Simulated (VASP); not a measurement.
# C on the N site in AlN, part 8 of 18

How easily does C on the N site form in AlN? The host is relaxed first, then a supercell is run with and without the defect. The start is a cell from a database of measured crystal structures.

VASP 6.6.1, plane waves and PAW; the level of theory is named at each step.

So far. Step 8 (Relaxing the defect): The run ended after 12 ionic steps, 0.767 eV below its first step, once the forces on the free atoms met EDIFFG = -0.03. Step 8 (Relaxing the defect): The 4 first neighbours (Al) lie 1.90 Å from the site in the perfect crystal and 1.90 Å on average after the relaxation (-0.2 %).

The database entry behind the starting cell differs from later determinations by our own check (inner coordinate u about 0.002 short), so it need not match the best structure at ambient conditions.

### Step 11. Perfect supercell, share of exact exchange, functional PBE, share of exact exchange 0

This step: PBE; plane waves and PAW (Al, N) (VASP 6.6.1).

System of this step: AlN. The cell holds 72 atoms: 36 Al and 36 N. Its edges and angles: a = 9.384 Å, b = 9.384 Å, c = 10.036 Å, α = 90.0°, β = 90.0°, γ = 120.0°. It derives from AlN.

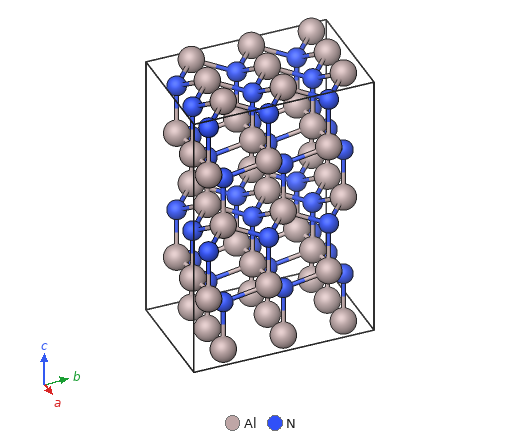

The cell of this step (aluminium light grey, nitrogen blue). Some periodic images of atoms are drawn too.

A share of exact exchange opens the gap; host and defect cell are run at each share on the semilocal geometry.

File INCAR:

```
SYSTEM = AlN
PREC = Normal
ENCUT = 400
EDIFF = 1E-04
NELM = 100
ISMEAR = 0
SIGMA = 0.05
LREAL = Auto
ALGO = Normal
GGA = PE
NBANDS = 194
LORBIT = 11
LWAVE = .FALSE.
LCHARG = .FALSE.
ISYM = 0
```

File POSCAR:

```
AlN
1.0
    9.3838524717      0.0000000000      0.0000000000
   -4.6919262360      8.1266546259      0.0000000000
    0.0000000000      0.0000000000     10.0357198528
Al N
36 36
Direct
    0.2222222222      0.1111111111      0.2496648256
    0.2222222222      0.1111111111      0.7496648256
    0.2222222222      0.4444444444      0.2496648256
    0.2222222222      0.4444444444      0.7496648256
    0.2222222222      0.7777777778      0.2496648256
    0.2222222222      0.7777777778      0.7496648256
    0.5555555556      0.1111111111      0.2496648256
    0.5555555556      0.1111111111      0.7496648256
    0.5555555556      0.4444444444      0.2496648256
    0.5555555556      0.4444444444      0.7496648256
    0.5555555556      0.7777777778      0.2496648256
    0.5555555556      0.7777777778      0.7496648256
    0.8888888889      0.1111111111      0.2496648256
    0.8888888889      0.1111111111      0.7496648256
    0.8888888889      0.4444444444      0.2496648256
    0.8888888889      0.4444444444      0.7496648256
    0.8888888889      0.7777777778      0.2496648256
    0.8888888889      0.7777777778      0.7496648256
    0.1111111111      0.2222222222      0.4996648256
    0.1111111111      0.2222222222      0.9996648256
    0.1111111111      0.5555555556      0.4996648256
    0.1111111111      0.5555555556      0.9996648256
    0.1111111111      0.8888888889      0.4996648256
    0.1111111111      0.8888888889      0.9996648256
    0.4444444444      0.2222222222      0.4996648256
    0.4444444444      0.2222222222      0.9996648256
    0.4444444444      0.5555555556      0.4996648256
    0.4444444444      0.5555555556      0.9996648256
    0.4444444444      0.8888888889      0.4996648256
    0.4444444444      0.8888888889      0.9996648256
    0.7777777778      0.2222222222      0.4996648256
    0.7777777778      0.2222222222      0.9996648256
    0.7777777778      0.5555555556      0.4996648256
    0.7777777778      0.5555555556      0.9996648256
    0.7777777778      0.8888888889      0.4996648256
    0.7777777778      0.8888888889      0.9996648256
    0.2222222222      0.1111111111      0.4403351744
    0.2222222222      0.1111111111      0.9403351744
    0.2222222222      0.4444444444      0.4403351744
    0.2222222222      0.4444444444      0.9403351744
    0.2222222222      0.7777777778      0.4403351744
    0.2222222222      0.7777777778      0.9403351744
    0.5555555556      0.1111111111      0.4403351744
    0.5555555556      0.1111111111      0.9403351744
    0.5555555556      0.4444444444      0.4403351744
    0.5555555556      0.4444444444      0.9403351744
    0.5555555556      0.7777777778      0.4403351744
    0.5555555556      0.7777777778      0.9403351744
    0.8888888889      0.1111111111      0.4403351744
    0.8888888889      0.1111111111      0.9403351744
    0.8888888889      0.4444444444      0.4403351744
    0.8888888889      0.4444444444      0.9403351744
    0.8888888889      0.7777777778      0.4403351744
    0.8888888889      0.7777777778      0.9403351744
    0.1111111111      0.2222222222      0.1903351744
    0.1111111111      0.2222222222      0.6903351744
    0.1111111111      0.5555555556      0.1903351744
    0.1111111111      0.5555555556      0.6903351744
    0.1111111111      0.8888888889      0.1903351744
    0.1111111111      0.8888888889      0.6903351744
    0.4444444444      0.2222222222      0.1903351744
    0.4444444444      0.2222222222      0.6903351744
    0.4444444444      0.5555555556      0.1903351744
    0.4444444444      0.5555555556      0.6903351744
    0.4444444444      0.8888888889      0.1903351744
    0.4444444444      0.8888888889      0.6903351744
    0.7777777778      0.2222222222      0.1903351744
    0.7777777778      0.2222222222      0.6903351744
    0.7777777778      0.5555555556      0.1903351744
    0.7777777778      0.5555555556      0.6903351744
    0.7777777778      0.8888888889      0.1903351744
    0.7777777778      0.8888888889      0.6903351744
```

File KPOINTS:

```
Automatic mesh
0
Gamma
1 1 1
0 0 0
```

PAW data sets: Al and N (PBE family, release 64).

Command:

```console
$ export OMP_NUM_THREADS=5
$ mpirun -np 1 vasp_gam
```

The program printed:

```text
[... set-up lines as in an earlier step ...]
 entering main loop
       N       E                     dE             d eps       ncg     rms          rms(c)
DAV:   1     0.175655927871E+04    0.17566E+04   -0.13162E+05   388   0.115E+03
DAV:   2    -0.427829362771E+03   -0.21844E+04   -0.20611E+04   494   0.282E+02
DAV:   3    -0.614860804448E+03   -0.18703E+03   -0.18553E+03   448   0.867E+01
DAV:   4    -0.618404552378E+03   -0.35437E+01   -0.35263E+01   472   0.130E+01
DAV:   5    -0.618467504434E+03   -0.62952E-01   -0.62904E-01   448   0.173E+00    0.512E+01
DAV:   6    -0.533006901596E+03    0.85461E+02   -0.36521E+02   424   0.338E+01    0.184E+01
DAV:   7    -0.532988616880E+03    0.18285E-01   -0.85409E+00   432   0.579E+00    0.128E+01
DAV:   8    -0.532867272342E+03    0.12134E+00   -0.78993E-01   424   0.254E+00    0.149E+00
DAV:   9    -0.532842319881E+03    0.24952E-01   -0.14867E-01   456   0.702E-01    0.936E-01
DAV:  10    -0.532853985733E+03   -0.11666E-01   -0.41546E-02   424   0.412E-01    0.424E-01
DAV:  11    -0.532852608247E+03    0.13775E-02   -0.49002E-03   440   0.155E-01    0.146E-01
DAV:  12    -0.532852660925E+03   -0.52679E-04   -0.12975E-03   440   0.800E-02    0.103E-01
DAV:  13    -0.532852615015E+03    0.45910E-04   -0.14273E-04   232   0.297E-02
   1 F= -.53285262E+03 E0= -.53285262E+03  d E =-.323391E-16
```

The job ended after 31 s (1 × NVIDIA H100 80GB HBM3, 81559 MiB with 1 MPI rank of AMD EPYC 7R13 (Zen 3), card shared with another run, shared host; peak memory 1.8 GiB).

From OUTCAR (step 11):

```text
   k-points           NKPTS =      1   k-points in BZ     NKDIM =      1   number of bands    NBANDS=    194

   NELECT =     288.0000    total number of electrons

 E-fermi :   6.3263

 k-point     1 :       0.0000    0.0000    0.0000
  band No.  band energies     occupation
    ...
    140       5.5104      2.00000
    141       5.5105      2.00000
    142       5.8390      2.00000
    143       5.8394      2.00000
    144       6.0330      2.00000
    145      10.0669      0.00000
    146      11.0296      0.00000
    147      11.0296      0.00000
    148      11.8497      0.00000
    149      11.8497      0.00000
    ...

  Total      -12.4161145    -12.5425050    -22.1274535     -0.1091928      0.0000799      0.0000077
  in kB      -25.9929031    -26.2574991    -46.3234093     -0.2285931      0.0001673      0.0000160
  external PRESSURE =     -32.8579372 kB  Pullay stress =       0.0000000 kB

 POSITION                                       TOTAL-FORCE (eV/Angst)
 -----------------------------------------------------------------------------------
      1.56398      0.90296      2.50557         0.000141     -0.000082     -0.070638
      1.56398      0.90296      7.52343         0.000062     -0.000035     -0.070638
     -0.00000      3.61185      2.50557         0.000071      0.000073     -0.070628
     -0.00000      3.61185      7.52343         0.000184     -0.000004     -0.070665
     -1.56398      6.32073      2.50557         0.000015     -0.000017     -0.070631
     -1.56398      6.32073      7.52343         0.000020     -0.000009     -0.070640
      4.69193      0.90296      2.50557        -0.000002     -0.000028     -0.070740
      4.69193      0.90296      7.52343        -0.000051     -0.000058     -0.070656
      3.12795      3.61185      2.50557         0.000000     -0.000057     -0.070637
      3.12795      3.61185      7.52343        -0.000106     -0.000027     -0.070772
      1.56398      6.32073      2.50557        -0.000021     -0.000091     -0.070574
      1.56398      6.32073      7.52343         0.000132     -0.000071     -0.070659
      7.81988      0.90296      2.50557         0.000037     -0.000053     -0.070685
      7.81988      0.90296      7.52343         0.000106     -0.000152     -0.070667
      6.25590      3.61185      2.50557         0.000078      0.000020     -0.070774
      6.25590      3.61185      7.52343         0.000064      0.000044     -0.070707
      4.69193      6.32073      2.50557         0.000170     -0.000013     -0.070570
      4.69193      6.32073      7.52343        -0.000021      0.000089     -0.070649
     -0.00000      1.80592      5.01450         0.000029      0.000096     -0.073437
     -0.00000      1.80592     10.03236        -0.000027      0.000052     -0.073477
     -1.56398      4.51481      5.01450         0.000066      0.000108     -0.073453
     -1.56398      4.51481     10.03236        -0.000007      0.000088     -0.073362
     -3.12795      7.22369      5.01450        -0.000025      0.000007     -0.073469
     -3.12795      7.22369     10.03236         0.000034      0.000018     -0.073397
[...]
-----------------------------------------------------------------------------------
    total drift:                                0.000042      0.000040     -0.012400

  FREE ENERGIE OF THE ION-ELECTRON SYSTEM (eV)
  ---------------------------------------------------
  free  energy   TOTEN  =      -532.8526150150 eV

  energy  without entropy=     -532.8526150150  energy(sigma->0) =     -532.85261502

[... 5 parts as in an earlier step ...]

[... 3 further parts left out ...]
```

Numbers from this step:

```yaml
electronic_cycles: 13
free_energy_toten: -532.8526 eV
fermi_energy: 6.326 eV
metallic: no
gap_on_the_k_mesh: 4.034 eV
least_direct_gap_on_the_k_mesh: 4.034 eV
```

Force (size) by element, in eV/Å:

| element | atoms | mean | spread (r.m.s.) | least | largest |
| --- | --- | --- | --- | --- | --- |
| Al | 36 | 0.0720 | 0.0014 | 0.0706 | 0.0735 |
| N | 36 | 0.0720 | 0.0001 | 0.0717 | 0.0724 |

The atoms with the largest values:

| atom | x, y, z (Å) | force (eV/Å) |
| --- | --- | --- |
| Al32 | 6.26, 1.81, 10.03 | 0.0000, 0.0000, -0.0735 |
| Al20 | 0.00, 1.81, 10.03 | 0.0000, 0.0001, -0.0735 |
| Al33 | 4.69, 4.51, 5.01 | -0.0001, 0.0001, -0.0735 |
| Al23 | -3.13, 7.22, 5.01 | 0.0000, 0.0000, -0.0735 |
| Al21 | -1.56, 4.51, 5.01 | 0.0001, 0.0001, -0.0735 |
| Al35 | 3.13, 7.22, 5.01 | -0.0001, -0.0001, -0.0735 |
| Al31 | 6.26, 1.81, 5.01 | -0.0001, 0.0000, -0.0735 |
| Al29 | 0.00, 7.22, 5.01 | 0.0000, -0.0001, -0.0734 |

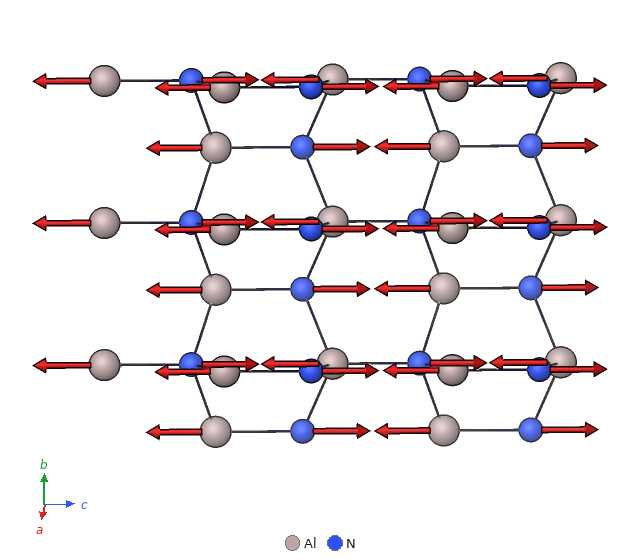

Force as arrows, the longest 0.0735 eV/Å. Drawn is a slice 4 Å thick, seen along the normal of the bc plane.

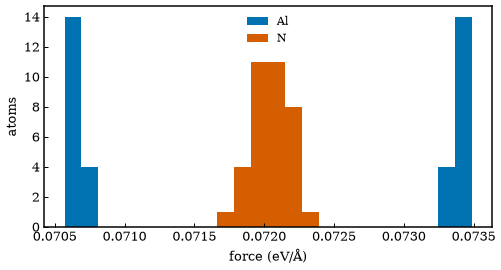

Force as a stacked histogram.

Energy at zero smearing: -532.85262 eV.

(Continued in part 9 of 18.)

[Lines on the potential files, build, host, timing and source positions are cut from VASP's logs without a mark.]

[Logs are printed without paths, hosts, clocks, repeated set-up lines and the standing remarks that a program may print on its own settings, such as how far it seeks lower states.]

[Hosts, paths, dates, database ids (printed as entryN), source tags and the programs' standing remarks are cut or masked in the printed files.]

[Runs that stopped without an error message from VASP are left out.]

[In band tables of VASP the shares of atoms and orbitals are scaled to a sum of 1 inside the atoms' spheres.]
